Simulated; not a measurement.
# Single-point calculation, with input and output: Ga3Sb

System: Ga3Sb (4 atoms in the cell).
Method: DFT PBEsol, scalar-relativistic, plane waves, PAW, no spin polarisation.

The structure derives from a Materials Project entry.

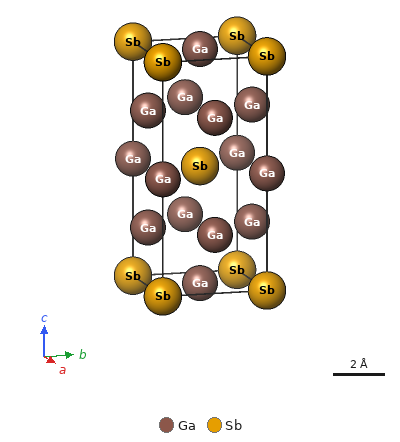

The input geometry (spheres-only view of the cell 2 times as large as that of the calculation, set on its symmetry axes, seen slightly off an axis). An atom can appear more than once, as a periodic image.

### Input file
```yaml
crystal:
  lattice:
    - [-2.158799, 2.158799, 4.760484]
    - [2.158799, -2.158799, 4.760484]
    - [2.158799, 2.158799, -4.760484]
  atoms:
    - { symbol: Ga, position: [0.75, 0.25, 0.5] }
    - { symbol: Ga, position: [0.25, 0.75, 0.5] }
    - { symbol: Ga, position: [0.5, 0.5, 0.0] }
    - { symbol: Sb, position: [0.0, 0.0, 0.0] }
basis:
  ecutwfc: 420
kpoints:
  mp_grid: { grid: [6, 6, 6] }
hamiltonian:
  xc: pbesol
scf:
  occupations: { method: gaussian, width: 0.1 }
output:
  forces: true
  stress: true
  eigenvalues: true
```

Launched with:
```bash
dft run input.yaml --threads 1 --pin off --max-ram 2560MiB --backend cpu --events-out ev --progress --plain --runs-dir out
```

### Log
```
Engine: dft, x86_64-unknown-linux-gnu
Pseudopotentials: kind: paw
Pseudopotential: Ga, paw, valence charge 13, recommended cutoff 420 eV (normal), Ga.paw
Pseudopotential: Sb, paw, valence charge 15, recommended cutoff 420 eV (normal), Sb.paw
Functional definition: PBEsol
  exchange = pbesol_x
  correlation = pbesol_c
Crystal: 4 atoms, lattice volume = 88.743 Å³
Basis set: ecut = 420 eV, 1743 PW (Γ), exchange–correlation on 80×80×80 points (8 copies of the dense FFT grid, shifted against one another)
Bands: 33, of which v1, the nominal top of the filled ones, is band 27 counted from 1 (26 counted from 0)
Symmetry: 16 space group operations
Space group: I4/mmm (ITA 139), of the structure as read, at distance tolerance 4.5e-5 Å
k-points: 30 of 216
Non-local potential: Ga, projectors of the file, l = 0: 2, l = 1: 2, l = 2: 3, l = 3: 1
Non-local potential: Sb, projectors of the file, l = 0: 2, l = 1: 2, l = 2: 2, l = 3: 2
PAW form: soft (Blöchl's): semilocal exchange-correlation on the pseudo side does not see the compensation charge
PAW frozen core: Ga, regenerated for the run's functional, and the local potential with it (the file was generated under x = pbe(κ = 0.804, μ = 0.2195149727645171), c = pbe(β = 0.06672455060314922))
PAW frozen core: Sb, regenerated for the run's functional, and the local potential with it (the file was generated under x = pbe(κ = 0.804, μ = 0.2195149727645171), c = pbe(β = 0.06672455060314922))
PAW one-centre angular grid: Ga, 590 points (default); XC on 64 Gauss nodes
PAW one-centre angular grid: Sb, 590 points (default); XC on 64 Gauss nodes
Initial density: superposition of atomic densities (neutral atoms: chi_scale 0, normalization atom), corrected by the library's trained network
Initial wavefunctions: pseudopotential atomic-orbital guess
Functional: x = pbesol(κ = 0.804, μ = 0.12345679012345678), c = pbesol(β = 0.046)
SCF iter   1: F=—  HF=-17637.332585 eV  |F-HF|=—  |Δ(HF+E_count)|=         —  Δρ=2.07e-3  dr2=2.66e-3  ethr=1.77e-3  ⟨swp⟩=6.9  Hψ=4059  notcnv=0  defer=2
preconditioner: auto → Resta (q_TF=auto, 2.512 Å⁻¹)  ε∞=3.7  [insulator: Δε(μ)=0.114 eV  Ē_g=17.658 eV  σ=0.100 eV  W_gap=0.56  n_scr=30 (ndim 8)  ℏωp=29.0 eV  f_vac=0.000  D(μ)=1.13/eV (n_scr^D=2)  ε∞_Penn≈3.7]
SCF iter   2: F=—  HF=-17637.329076 eV  |F-HF|=—  |Δ(HF+E_count)|=   3.51e-3  Δρ=1.05e-3  dr2=6.74e-4  ethr=4.93e-6  ⟨swp⟩=2.0  Hψ=1854  notcnv=0  defer=2
SCF iter   3: F=—  HF=-17637.328898 eV  |F-HF|=—  |Δ(HF+E_count)|=   1.78e-4  Δρ=4.06e-4  dr2=1.37e-4  ethr=1.25e-6  ⟨swp⟩=2.0  Hψ=1727  notcnv=0  defer=2
SCF iter   4: F=—  HF=-17637.328863 eV  |F-HF|=—  |Δ(HF+E_count)|=   3.46e-5  Δρ=1.05e-4  dr2=9.54e-6  ethr=2.54e-7  ⟨swp⟩=2.1  Hψ=1619  notcnv=0  defer=2
SCF iter   5: F=—  HF=-17637.328866 eV  |F-HF|=—  |Δ(HF+E_count)|=   2.55e-6  Δρ=3.33e-5  dr2=8.80e-7  ethr=1.77e-8  ⟨swp⟩=2.0  Hψ=1754  notcnv=0  defer=2
SCF iter   6: F=—  HF=-17637.328866 eV  |F-HF|=—  |Δ(HF+E_count)|=   3.68e-7  Δρ=1.49e-5  dr2=1.14e-7  ethr=1.63e-9  ⟨swp⟩=2.0  Hψ=1763  notcnv=0  defer=2
SCF iter   7: F=-17637.328865 eV  HF=-17637.328865 eV  |F-HF|=3.34e-8  |Δ(HF+E_count)|=   5.12e-8  Δρ=4.54e-6  dr2=1.26e-8  ethr=1.85e-10  ⟨swp⟩=7.4  Hψ=3976  notcnv=0
SCF 1 converged in 7 iterations: F = -17637.328865 eV  dr2 = 1.26e-8
  greatest PAW one-centre occupation: 0.996 electrons in one spin orbital (limit 2), on the Sb atom at site 3 (counted from 0), in its partial waves of l = 2
SCF converged after 7 iterations
Free energy (F): -17637.328865 eV
Harris-Foulkes:  -17637.328865 eV  (|F-HF|=3.34e-8)
Internal energy: -17637.323210 eV  (E = F + TS)
E sigma→0 (E₀):  -17637.326038 eV
Entropy (-TS):   -0.005656 eV (-1.414 meV/atom)
Fermi energy:    9.355488 eV
--- Per-component energies (eV) ---
  E_band       = -290.560853
  E_kinetic    = 549.064406
  E_local      = -6980.418205  (includes V_loc(G=0)·N_el)
  E_nonlocal   = 1631.813980
  E_hartree    = 3242.278473
  E_xc         = -343.582845
  E_vxc        = -270.647932  (∫ρ·V_xc dr)
  E_paw        = -10334.684206  (= ΣΔE_a)
  E_vpaw       = -1704.924666  (= ΣTr[D̂ρ^β])
  E_aug_tail   = -0.000330  (compensation charges beyond the density's cutoff)
  E_ewald      = -5404.715273
  E_core_change = 2.920790  (= ΣΔE_core)
  E_smearing   = -0.005656  (= −TS)
  E_closure    = -0.000000  (closes the sum)
  Σ components = -17637.328865   (vs F -17637.328865, Δ=0.00e0)
--- Forces (eV/Å), atoms counted from 1 ---
  atom   1  Ga     0.00000000    -0.00000000     0.00000000
  atom   2  Ga    -0.00000000    -0.00000000     0.00000000
  atom   3  Ga     0.00000000     0.00000000    -0.00000000
  atom   4  Sb    -0.00000000     0.00000000     0.00000000
  max |Σ_I F_I| component: 1.39e-17 eV/Å
--- Stress (GPa, compression-positive) ---
       -2.255336      -0.000000      -0.000000
       -0.000000      -2.255336      -0.000000
        0.000000       0.000000      -4.999481
  P = ⅓ Tr σ = -3.1701 GPa (-31.701 kbar)
--- Band table (eV; the first three rows and the last of 30) ---
  k-point 0: bands = ["-19.6342", "-19.6258", "-19.6258", "-19.6106", "-19.6099", "-5.4965", "-5.4520", "-5.4345", "-5.4026", "-5.4026", "-5.3930", "-5.3930", "-5.3778", "-5.3692", "-5.3598", "-5.3032", "-5.2888", "-5.2888", "-5.2732", "-5.2081", "-2.1411", "3.9737", "5.5489", "6.3831", "7.4710", "7.6271", "7.6271", "9.1213", "9.1213", "10.3461", "10.6226", "13.8368", "13.8368"]
  k-point 1: bands = ["-19.6335", "-19.6261", "-19.6260", "-19.6111", "-19.6082", "-5.4735", "-5.4337", "-5.4216", "-5.4103", "-5.4028", "-5.3918", "-5.3892", "-5.3648", "-5.3566", "-5.3500", "-5.3183", "-5.3128", "-5.2935", "-5.2886", "-5.2383", "-1.7320", "3.6128", "5.5537", "5.9375", "5.9433", "6.4363", "7.5229", "9.6948", "10.8317", "11.5666", "12.4526", "12.6766", "14.3533"]
  k-point 2: bands = ["-19.6322", "-19.6267", "-19.6265", "-19.6125", "-19.6048", "-5.4652", "-5.4355", "-5.4135", "-5.4043", "-5.3934", "-5.3863", "-5.3816", "-5.3755", "-5.3464", "-5.3344", "-5.3231", "-5.3210", "-5.3106", "-5.3073", "-5.2560", "-0.5869", "2.8018", "4.6971", "5.1622", "5.4355", "5.7489", "7.4260", "7.7633", "12.0511", "13.0991", "14.2840", "14.9613", "15.3911"]
  k-point 29: bands = ["-19.6341", "-19.6257", "-19.6257", "-19.6106", "-19.6100", "-5.4897", "-5.4814", "-5.4651", "-5.4651", "-5.4111", "-5.4111", "-5.3759", "-5.3481", "-5.3186", "-5.3186", "-5.2933", "-5.2933", "-5.2753", "-5.2725", "-5.2081", "-1.2292", "0.6606", "5.6056", "6.4821", "6.4821", "6.9708", "11.4167", "12.0027", "12.0027", "13.2636", "13.3557", "13.7023", "15.1401"]
```

### Results in brief

| quantity | value |
| --- | --- |
| outcome | converged |
| space group (tolerance 0.01 Å) | I4/mmm (139) |
| electrons treated | 54 |
| free energy | −17637.3289 eV |
| Fermi energy | 9.355 eV |
| gap on the k-point mesh | none (metallic) |
| pressure | −3.17 GPa |
| largest force (length of the vector) | under 0.001 eV/Å |
| hardware | 1 thread of Intel Xeon @ 2.50GHz (Skylake/Cascade Lake), 32 GiB of memory available, shared host |
| wall time | 5.2 s |
| peak memory | 0.47 GiB |
